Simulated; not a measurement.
## Single-point calculation, with input and output: Lu2CCl2 (part 1 of 2)

Lu2CCl2 (5 atoms in the cell), computed with DFT, LC-wPBE, plane waves, PAW, no spin polarisation.

The structure derives from a Materials Project entry. The geometry comes from this level: r2scan-rvv10.

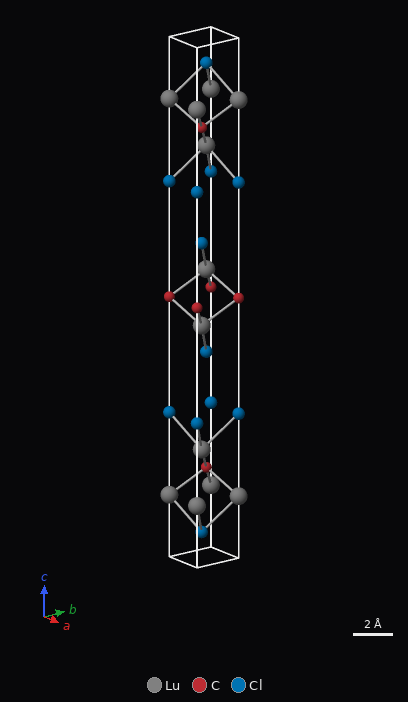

**Figure 1.** The structure (ball-and-stick view of the cell 3 times as large as that of the calculation, set on its symmetry axes, seen slightly off an axis). An atom can appear more than once, as a periodic image. Near neighbours in the periodic cell (some may lie outside the picture): Lu has 3 C at 2.43 Å and 3 Cl at 2.69 Å; C has 6 Lu at 2.43 Å; Cl has 3 Lu at 2.69 Å.

Input:
```yaml
crystal:
  lattice:
    - [1.78881706, 1.0327740111, 9.033640017]
    - [-1.78881706, 1.0327740111, 9.033640017]
    - [0.0, -2.0655480223, 9.033640017]
  atoms:
    - { symbol: Lu, position: [0.1190886629, 0.1190886629, 0.1190886629] }
    - { symbol: Lu, position: [0.8809113371, 0.8809113371, 0.8809113371] }
    - { symbol: C, position: [0.5, 0.5, 0.5] }
    - { symbol: Cl, position: [0.7222671549, 0.7222671549, 0.7222671549] }
    - { symbol: Cl, position: [0.2777328451, 0.2777328451, 0.2777328451] }
kpoints:
  mp_grid: { grid: [6, 6, 6] }
hamiltonian:
  xc: lc_wpbe
scf:
  occupations: { method: fixed }
  n_extra_bands: 5
output:
  forces: true
  stress: true
  eigenvalues: true
  write_density: true
  write_potential: true
  elf: true
  volumetric_format: npy
```

Hardware: 4 threads of Arm Neoverse V2, 24 GiB of memory available, shared host.

Launch command:
```bash
dft run input.yaml --threads 4 --pin off --max-ram 5529MiB --backend cpu --events-out ev --progress --plain --runs-dir out
```

What the program printed:
```
Warning: output.stress: scf.convergence.dr2_threshold = 1e-7 eV (the SCF's general default) is looser than the 5e-10 eV advised for a printed stress (1e-10 eV for each atom of the cell: 5). What an SCF threshold leaves in a stress goes as its square root, and in the free energy as the threshold itself, and one threshold admits the most on a small cell: of the crystals measured, under no hybrid functional and no lock of the moments, on runs that ended without the residual-converged pass, on stresses that held no estimate of that error, the worst erred by over 100 MPa in a component at 1e-7 eV an atom and by under 5 at 1e-10. Set scf.convergence.dr2_threshold to 5e-10 eV or tighter. The threshold is an SCF's pass mark: one that does not reach it within its budget of iterations ends unconverged, or closes short of it on a stop that the run arms, and scf.convergence.dr2_threshold's page says what that costs each kind of run
Warning: output.stress: scf.exx.energy_threshold = 1e-6 eV is looser than the 5e-8 eV advised for a stress under a hybrid functional (1e-8 eV for each atom of the cell: 5). Every SCF of the exchange loop can meet its threshold on dr2 while the loop round them stops early: no threshold on dr2 bounds what that leaves in the stress. Set scf.exx.energy_threshold to 5e-8 eV or tighter. The threshold is the loop's pass mark: a loop that does not reach it within its budget of cycles ends unconverged, and scf.exx.energy_threshold's page has the law
basis.fft_grid_basis auto: the FFT boxes are laid along the combinations [[1, -1, 0], [0, 1, 0], [0, -1, 1]] of the cell's own vectors, 3.578, 9.267 and 3.578 Å long. The dense box has 24×64×24 points. Along the cell's own vectors, as sized, it would have 64×64×64, 7.11 times as many. Of the 12 symmetry operations that the crystal satisfies within crystal.symmetry.tolerance (time reversal apart; of a slab, those that keep its plane) the dense box along the cell's own vectors carries 12, and the one as laid loses 8 of those. basis.fft_grid_basis: typed keeps the cell's own vectors: state it where this run's energies or levels are differenced outside the engine with another run's, or held beside a run that keeps those vectors. Those combinations have planes normal to reciprocal vector 3, as the cell's own vectors have. Each planar average written beside output.write_density, output.write_potential has a row for each plane of the box: 24. The volumetric files lie along those combinations, not along the cell's own vectors: a cube or XSF file states them, and fields.json those of NumPy files.
scf.n_extra_bands = 5 over 34 filled bands (N_el = 68.0): the run solves 39 bands
Engine: dft, aarch64-unknown-linux-gnu
Pseudopotentials: kind: paw
Pseudopotential: Lu, paw, valence charge 25, recommended cutoff 420 eV (normal), Lu.paw
Pseudopotential: C, paw, valence charge 4, recommended cutoff 420 eV (normal), C.paw
Pseudopotential: Cl, paw, valence charge 7, recommended cutoff 420 eV (normal), Cl.paw
Functional definition: LC-wPBE
  parameter omega = 0.4/bohr
  exchange = pbe_x_sr(omega) + exact_x_lr(omega)
  correlation = pbe_c
davidson cushion auto → on  (no smearing: the cushion is to keep the highest requested band from converging to the state above it; pin scf.eigensolver.cushion to override)
Crystal: 5 atoms, lattice volume = 100.135 Å³
Basis set: ecut = 420 eV, 1951 PW (Γ), FFT grids on a1−a2, a2, −a2+a3, exchange–correlation on 48×128×48 points (8 copies of the dense FFT grid, shifted against one another)
Bands: 39, of which v1, the nominal top of the filled ones, is band 34 counted from 1 (33 counted from 0)
Symmetry: 12 space group operations
Space group: R-3m (ITA 166), of the structure as read, at distance tolerance 4.6e-5 Å
k-points: 32 of 216
Non-local potential: Lu, projectors of the file, l = 0: 3, l = 1: 2, l = 2: 2, l = 3: 3
Non-local potential: C, projectors of the file, l = 0: 2, l = 1: 2, l = 2: 1
Non-local potential: Cl, projectors of the file, l = 0: 2, l = 1: 2, l = 2: 2
PAW form: soft (Blöchl's): semilocal exchange-correlation on the pseudo side does not see the compensation charge
PAW frozen core: Lu, regenerated for the run's functional, and the local potential with it (the file was generated under x = pbe(κ = 0.804, μ = 0.2195149727645171), c = pbe(β = 0.06672455060314922))
PAW frozen core: C, regenerated for the run's functional, and the local potential with it (the file was generated under x = pbe(κ = 0.804, μ = 0.2195149727645171), c = pbe(β = 0.06672455060314922))
PAW frozen core: Cl, regenerated for the run's functional, and the local potential with it (the file was generated under x = pbe(κ = 0.804, μ = 0.2195149727645171), c = pbe(β = 0.06672455060314922))
PAW one-centre angular grid: Lu, 590 points (default); XC on 96 Gauss nodes
PAW one-centre angular grid: C, 110 points (default); XC on 64 Gauss nodes
PAW one-centre angular grid: Cl, 110 points (default); XC on 64 Gauss nodes
Initial density: superposition of atomic densities (neutral atoms: chi_scale 0, normalization atom), corrected by the library's trained network
Initial wavefunctions: pseudopotential atomic-orbital guess
Functional: x = pbe(κ = 0.804, μ = 0.2195149727645171), c = pbe(β = 0.06672455060314922), warm-up for x = pbe(κ = 0.804, μ = 0.2195149727645171) + 1 (exact − pbe) at long range (ω = 0.7558904498503081 Å⁻¹), c = pbe(β = 0.06672455060314922)
SCF iter   1: F=—  HF=-31882.405047 eV  |F-HF|=—  |Δ(HF+E_count)|=         —  Δρ=3.58e-3  dr2=1.80e-2  ethr=1.77e-3  ⟨swp⟩=8.7  Hψ=5903  notcnv=0
preconditioner: auto → none  [insulator: Δε(μ)=0.925 eV  Ē_g=12.766 eV  n_scr=30 (ndim 8)  ℏωp=29.7 eV  f_vac=0.108]
SCF iter   2: F=—  HF=-31882.411447 eV  |F-HF|=—  |Δ(HF+E_count)|=   6.40e-3  Δρ=3.42e-3  dr2=2.06e-2  ethr=2.64e-5  ⟨swp⟩=5.2  Hψ=4882  notcnv=0
iter 3 solved again at ethr=1.24e-6 eV; its pass at ethr=2.64e-5 eV (dr2=8.43e-4 eV) is discarded
SCF iter   3: F=—  HF=-31882.406333 eV  |F-HF|=—  |Δ(HF+E_count)|=   5.11e-3  Δρ=9.78e-4  dr2=8.39e-4  ethr=1.24e-6  ⟨swp⟩=3.8  Hψ=6468  notcnv=0
SCF iter   4: F=—  HF=-31882.406323 eV  |F-HF|=—  |Δ(HF+E_count)|=   1.04e-5  Δρ=5.12e-4  dr2=2.14e-4  ethr=1.23e-6  ⟨swp⟩=4.2  Hψ=3240  notcnv=0
SCF iter   5: F=-31882.406360 eV  HF=-31882.406352 eV  |F-HF|=8.07e-6  |Δ(HF+E_count)|=   2.92e-5  Δρ=1.68e-4  dr2=1.72e-5  ethr=3.14e-7  ⟨swp⟩=3.8  Hψ=2998  notcnv=0
SCF 1 stopped early in 5 iterations: F = -31882.406360 eV  dr2 = 1.72e-5
  greatest PAW one-centre occupation: 0.998 electrons in one spin orbital (limit 2), on the Lu atom at site 1 (counted from 0), in its partial waves of l = 0
Initial density: handed on by an earlier stage of this run
Initial wavefunctions: those handed on with the density
Functional: x = pbe(κ = 0.804, μ = 0.2195149727645171) + 1 (exact − pbe) at long range (ω = 0.7558904498503081 Å⁻¹), c = pbe(β = 0.06672455060314922)
Exchange kernel: α = 0.0000 at short range, 1.0000 at long range (ω = 0.7559 Å⁻¹), several ranges, Wigner–Seitz truncation, v(0) = 23936.8964 eV·Å³, q-mesh 6×6×6, nearest image of the exchange supercell L = 21.47 Å, pair-density grid 24×64×24, without the augmentation charges, whose exchange is taken in its separable form by FFT convolution over the k-point mesh (the finest that the files' search goes to), smooth part of the exact exchange by density-matrix convolution
Frozen-core exchange: fock
SCF iter   1: F=—  HF=-31870.138399 eV  |F-HF|=—  |Δ(HF+E_count)|=         —  Δρ=6.63e-3  dr2=9.29e-2  ethr=2.53e-7  ⟨swp⟩=12.9  Hψ=8423  notcnv=0
preconditioner: auto → none  [insulator: Δε(μ)=5.988 eV  Ē_g=20.917 eV  n_scr=30 (ndim 8)  ℏωp=29.7 eV  f_vac=0.108]
SCF iter   2: F=—  HF=-31870.101601 eV  |F-HF|=—  |Δ(HF+E_count)|=   3.68e-2  Δρ=3.34e-3  dr2=5.17e-2  ethr=2.53e-7  ⟨swp⟩=6.8  Hψ=6017  notcnv=0
SCF iter   3: F=—  HF=-31870.283917 eV  |F-HF|=—  |Δ(HF+E_count)|=   1.82e-1  Δρ=3.02e-3  dr2=2.05e-2  ethr=2.53e-7  ⟨swp⟩=6.2  Hψ=6130  notcnv=0
SCF iter   4: F=—  HF=-31870.304941 eV  |F-HF|=—  |Δ(HF+E_count)|=   2.10e-2  Δρ=2.04e-3  dr2=7.10e-3  ethr=2.53e-7  ⟨swp⟩=5.3  Hψ=5396  notcnv=0
SCF iter   5: F=—  HF=-31870.304583 eV  |F-HF|=—  |Δ(HF+E_count)|=   3.58e-4  Δρ=6.45e-4  dr2=6.83e-4  ethr=2.53e-7  ⟨swp⟩=5.1  Hψ=5322  notcnv=0
SCF iter   6: F=—  HF=-31870.304607 eV  |F-HF|=—  |Δ(HF+E_count)|=   2.44e-5  Δρ=4.46e-4  dr2=2.70e-4  ethr=2.53e-7  ⟨swp⟩=4.4  Hψ=4510  notcnv=0
SCF iter   7: F=-31870.304443 eV  HF=-31870.304467 eV  |F-HF|=2.47e-5  |Δ(HF+E_count)|=   1.40e-4  Δρ=1.31e-4  dr2=2.62e-5  ethr=2.53e-7  ⟨swp⟩=3.6  Hψ=3546  notcnv=0  defer=5
SCF 2 stopped early in 7 iterations: F = -31870.304443 eV  dr2 = 2.62e-5
  Residual-converged pass: ⟨swp⟩=5.0  Hψ=4987  notcnv=0  max |occ|·‖R‖ = 6.6e-6 eV (tolerance 6.7e-6 eV)  dr2=2.60e-5  dr2_onsite=3.51e-6  max |Δocc| = 0.0e0
  greatest PAW one-centre occupation: 0.997 electrons in one spin orbital (limit 2), on the Lu atom at site 1 (counted from 0), in its partial waves of l = 0
hybrid outer 1: dexx = +3.074e-1 eV, tail = 6.30e-3 eV
Exchange kernel: α = 0.0000 at short range, 1.0000 at long range (ω = 0.7559 Å⁻¹), several ranges, Wigner–Seitz truncation, v(0) = 23936.8964 eV·Å³, q-mesh 6×6×6, nearest image of the exchange supercell L = 21.47 Å, pair-density grid 24×64×24, without the augmentation charges, whose exchange is taken in its separable form by FFT convolution over the k-point mesh (the finest that the files' search goes to), smooth part of the exact exchange by density-matrix convolution
Frozen-core exchange: fock
SCF iter   1: F=—  HF=-31870.302279 eV  |F-HF|=—  |Δ(HF+E_count)|=         —  Δρ=1.36e-4  dr2=2.26e-5  ethr=4.64e-5  ⟨swp⟩=2.6  Hψ=2780  notcnv=0
preconditioner: auto → none  [insulator: Δε(μ)=6.247 eV  Ē_g=21.015 eV  n_scr=30 (ndim 8)  ℏωp=29.7 eV  f_vac=0.109]
SCF iter   2: F=—  HF=-31870.302391 eV  |F-HF|=—  |Δ(HF+E_count)|=   1.12e-4  Δρ=1.08e-4  dr2=9.09e-6  ethr=1.52e-8  ⟨swp⟩=5.3  Hψ=5246  notcnv=0  defer=4
SCF iter   3: F=—  HF=-31870.302401 eV  |F-HF|=—  |Δ(HF+E_count)|=   9.75e-6  Δρ=4.90e-5  dr2=1.30e-6  ethr=1.01e-8  ⟨swp⟩=4.2  Hψ=3304  notcnv=0  defer=5
SCF iter   4: F=—  HF=-31870.302402 eV  |F-HF|=—  |Δ(HF+E_count)|=   7.22e-7  Δρ=1.47e-5  dr2=1.81e-7  ethr=1.57e-9  ⟨swp⟩=4.4  Hψ=4088  notcnv=0  defer=4
SCF iter   5: F=—  HF=-31870.302402 eV  |F-HF|=—  |Δ(HF+E_count)|=   1.08e-7  Δρ=7.34e-6  dr2=6.67e-8  ethr=2.36e-10  ⟨swp⟩=4.6  Hψ=4527  notcnv=0  defer=6
SCF iter   6: F=—  HF=-31870.302402 eV  |F-HF|=—  |Δ(HF+E_count)|=   1.88e-8  Δρ=2.70e-6  dr2=1.10e-8  ethr=8.50e-11  ⟨swp⟩=4.6  Hψ=3869  notcnv=0  defer=7
SCF iter   7: F=—  HF=-31870.302402 eV  |F-HF|=—  |Δ(HF+E_count)|=   3.15e-9  Δρ=1.14e-6  dr2=1.13e-9  ethr=1.42e-11  ⟨swp⟩=4.5  Hψ=3216  notcnv=0  defer=11
SCF iter   8: F=-31870.302402 eV  HF=-31870.302402 eV  |F-HF|=1.27e-10  |Δ(HF+E_count)|=  1.38e-10  Δρ=3.66e-7  dr2=1.83e-10  ethr=1.58e-12 (applied; sched 1.45e-12)  ⟨swp⟩=4.9  Hψ=4212  notcnv=0  defer=13
SCF 3 converged in 8 iterations: F = -31870.302402 eV  dr2 = 1.83e-10
  Residual-converged pass: ⟨swp⟩=4.7  Hψ=3707  notcnv=0  max |occ|·‖R‖ = 3.3e-7 eV (tolerance 3.3e-7 eV)  dr2=1.83e-10  dr2_onsite=1.55e-11  max |Δocc| = 0.0e0
hybrid outer 2: dexx = +1.061e-4 eV, tail = 1.68e-5 eV, Δε = 1.83e-2 eV (about 3.17e-3 eV left of the loop's levels), ΔF = 1.21e-2 eV/Å (tail 1.51e-2)
Exchange kernel: α = 0.0000 at short range, 1.0000 at long range (ω = 0.7559 Å⁻¹), several ranges, Wigner–Seitz truncation, v(0) = 23936.8964 eV·Å³, q-mesh 6×6×6, nearest image of the exchange supercell L = 21.47 Å, pair-density grid 24×64×24, without the augmentation charges, whose exchange is taken in its separable form by FFT convolution over the k-point mesh (the finest that the files' search goes to), smooth part of the exact exchange by density-matrix convolution
Frozen-core exchange: fock
SCF iter   1: F=—  HF=-31870.302414 eV  |F-HF|=—  |Δ(HF+E_count)|=         —  Δρ=6.87e-6  dr2=1.21e-7  ethr=1.23e-7  ⟨swp⟩=3.2  Hψ=2800  notcnv=0
preconditioner: auto → none  [insulator: Δε(μ)=6.250 eV  Ē_g=21.018 eV  n_scr=30 (ndim 8)  ℏωp=29.7 eV  f_vac=0.109]
SCF iter   2: F=—  HF=-31870.302414 eV  |F-HF|=—  |Δ(HF+E_count)|=   3.28e-7  Δρ=4.90e-6  dr2=2.80e-8  ethr=1.04e-10  ⟨swp⟩=5.0  Hψ=4819  notcnv=0  defer=4
SCF iter   3: F=—  HF=-31870.302414 eV  |F-HF|=—  |Δ(HF+E_count)|=   2.63e-8  Δρ=2.81e-6  dr2=8.65e-9  ethr=3.22e-11  ⟨swp⟩=4.7  Hψ=3657  notcnv=0  defer=6
SCF iter   4: F=-31870.302414 eV  HF=-31870.302414 eV  |F-HF|=3.64e-10  |Δ(HF+E_count)|=   3.17e-9  Δρ=9.81e-7  dr2=5.29e-10  ethr=1.15e-11  ⟨swp⟩=3.9  Hψ=3089  notcnv=0  defer=7
SCF 4 converged in 4 iterations: F = -31870.302414 eV  dr2 = 5.29e-10
  Residual-converged pass: ⟨swp⟩=4.4  Hψ=4688  notcnv=0  max |occ|·‖R‖ = 3.3e-7 eV (tolerance 3.3e-7 eV)  dr2=5.44e-10  dr2_onsite=3.29e-10  max |Δocc| = 0.0e0
hybrid outer 3: dexx = +3.167e-7 eV, tail = 1.18e-7 eV, Δε = 6.62e-4 eV (about 1.89e-4 eV left of the loop's levels), ΔF = 9.43e-4 eV/Å (tail 1.26e-3)
Exchange kernel: α = 0.0000 at short range, 1.0000 at long range (ω = 0.7559 Å⁻¹), several ranges, Wigner–Seitz truncation, v(0) = 23936.8964 eV·Å³, q-mesh 6×6×6, nearest image of the exchange supercell L = 21.47 Å, pair-density grid 24×64×24, without the augmentation charges, whose exchange is taken in its separable form by FFT convolution over the k-point mesh (the finest that the files' search goes to), smooth part of the exact exchange by density-matrix convolution
Frozen-core exchange: fock
SCF iter   1: F=—  HF=-31870.302414 eV  |F-HF|=—  |Δ(HF+E_count)|=         —  Δρ=1.26e-6  dr2=9.82e-10  ethr=8.70e-10  ⟨swp⟩=3.4  Hψ=2810  notcnv=0
preconditioner: auto → none  [insulator: Δε(μ)=6.250 eV  Ē_g=21.017 eV  n_scr=30 (ndim 8)  ℏωp=29.7 eV  f_vac=0.109]
SCF iter   2: F=-31870.302414 eV  HF=-31870.302414 eV  |F-HF|=8.73e-11  |Δ(HF+E_count)|=   1.78e-9  Δρ=7.65e-7  dr2=2.90e-10  ethr=1.63e-12 (applied; sched 1.06e-12)  ⟨swp⟩=4.7  Hψ=4321  notcnv=0  defer=7
SCF 5 converged in 2 iterations: F = -31870.302414 eV  dr2 = 2.90e-10
  Residual-converged pass: ⟨swp⟩=3.4  Hψ=3232  notcnv=0  max |occ|·‖R‖ = 3.3e-7 eV (tolerance 3.3e-7 eV)  dr2=2.91e-10  dr2_onsite=1.05e-10  max |Δocc| = 0.0e0
```

The LC-wPBE single point behind this (5 atoms in its input) took 2 min of wall time on 4 threads of Arm Neoverse V2. The machine was shared with other jobs. The program was a development build.
